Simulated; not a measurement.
# Lattice thermal conductivity of HgS from first principles

HgS (space group P3₂21, No. 154), a = 4.465 Å and c = 9.759 Å. PBE force constants from the program, at the computed lattice constants; third-order terms from a 2 × 2 × 1 supercell, between atoms up to 3.8 Å apart, 13 × 13 × 5 phonon wavevectors.

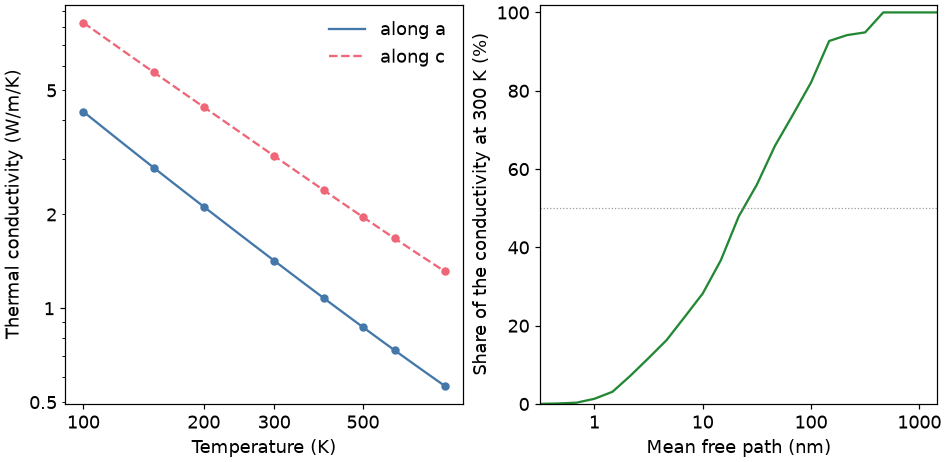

At 300 K the lattice conducts 1.4 W/m/K along a and 3.1 W/m/K along c. From 300 K up the conductivity along a falls as T to the power −0.94, close to the 1/T that scattering between three phonons gives. In the relaxation-time approximation half of the heat at 300 K is carried by phonons with mean free paths under 23 nm. A film or grain of 20 nm would therefore conduct clearly worse than the bulk. Steps at the longest paths come from the finite mesh of wavevectors. Three-phonon scattering and scattering by natural isotopes are included, solved beyond the relaxation-time approximation. Four-phonon processes, which would lower the values, aren't included, nor are surfaces and defects, which limit real samples at low temperature.

Its chains are held together partly by dispersion forces, which PBE leaves out, so the cell and its soft modes are uncertain. Along one cell axis the force constants reach over a single cell, so the dispersion in that direction is only rough.

Cost of the run (finite-displacement phonons and thermal conductivity, PBE, HgS, 6 atoms in the unit cell, k-mesh 6×6×2, cutoff 420 eV, supercell 2×2×1, third-order supercell 2×2×1, dense mesh 13×13×5): 1.8 min of wall time on 1 × NVIDIA GB200 (shared by up to 2 runs) with 18 threads of Arm Neoverse V2, shared host.
